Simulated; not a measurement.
**SiC: density, localisation and related maps**

Input

```
crystal:
  lattice:
    - [3.081, 0.0, 0.0]
    - [-1.5405, 2.6682242691, 0.0]
    - [0.0, 0.0, 10.085]
  atoms:
    - { symbol: Si, position: [0.66666667, 0.33333333, 0.93784198] }
    - { symbol: Si, position: [0.33333333, 0.66666667, 0.43784198] }
    - { symbol: Si, position: [0.0, 0.0, 0.68789438] }
    - { symbol: Si, position: [0.0, 0.0, 0.18789438] }
    - { symbol: C, position: [0.66666667, 0.33333333, 0.74980259] }
    - { symbol: C, position: [0.33333333, 0.66666667, 0.24980259] }
    - { symbol: C, position: [0.0, 0.0, 0.50046005] }
    - { symbol: C, position: [0.0, 0.0, 0.00046005] }
scf:
  occupations: { method: gaussian, width: 0.02 }
output:
  forces: true
  stress: true
  eigenvalues: true
  write_density: true
  write_potential: true
  elf: true
  volumetric_format: npy
hamiltonian:
  xc: lda
kpoints:
  mp_grid: { grid: [12, 12, 4] }
relax:
  f_tol: 0.01
  adjacent_minimum: "off"
```

Launched as:

```sh
dft run input.yaml --threads 4 --pin off --max-ram 16384MiB --backend cpu --events-out ev --progress --plain --runs-dir out
```

Below, planes, directions and counts refer to the conventional cell (a = 3.08 Å, b = 3.08 Å, c = 10.09 Å, α = 90.00°, β = 90.00°, γ = 120.00°).

The fields are those of the relaxed geometry.

Space group P6₃mc; a structure from a database of computed crystals, not necessarily the ambient phase; computed pressure about −5 GPa in this cell.

All numbers below come from DFT LDA, scalar-relativistic, plane waves, PAW.

Core electrons are frozen (PAW), and the valence fields are smoothed inside the atomic spheres.

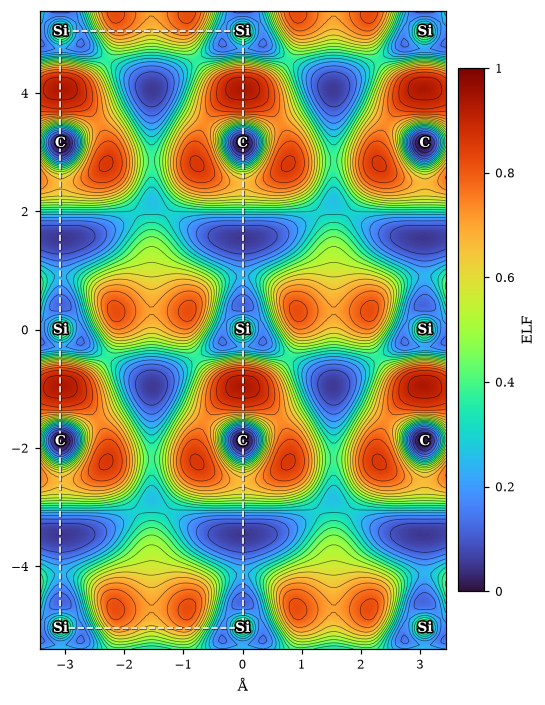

Figure 1. Electron localisation function on the (010) plane of the conventional cell.

### What do the fields say about this system?

- Atoms in the plane: Si and C.
- Atoms just off the plane (Si, 0.9 Å away and C, 0.9 Å away) can leave unmarked features too.
- Si–C (1.89 Å): the ELF peaks at about 0.95 between the atoms; localised, covalent bonding.

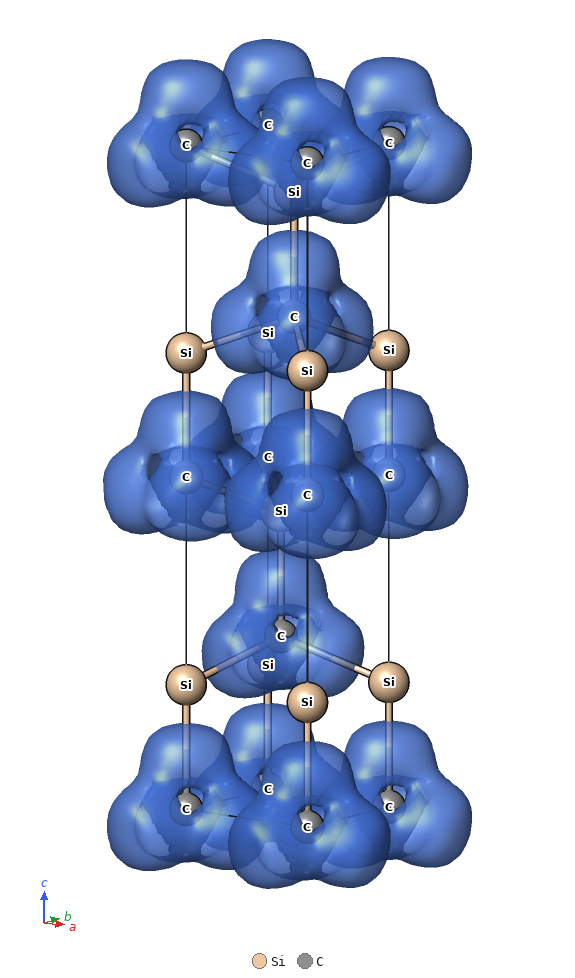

Figure 2. Isosurface of the ELF at 0.7 (blue), seen slightly off an axis. Core shells and regions of very low density are left out. Sticks mark near contacts.

### What do the ELF domains correspond to?

At this value the surface marks out four regions on C in which the atom's valence shell and bonds are merged, counted in one cell of 8 atoms. Any copies at cell faces, edges or corners count once.

### Does the calculation make it a metal, or give it a gap?

It is gapped, with a Kohn–Sham gap of 2.2 eV on the k-point mesh (the band edges may lie off the mesh, which would make the gap smaller).

The LDA relaxation behind this (8 atoms in its input) took 4.4 s of wall time on 4 threads of Intel Xeon Platinum 8488C (Sapphire Rapids), with a peak memory of 0.47 GiB. The host was shared, and the program was a development build.
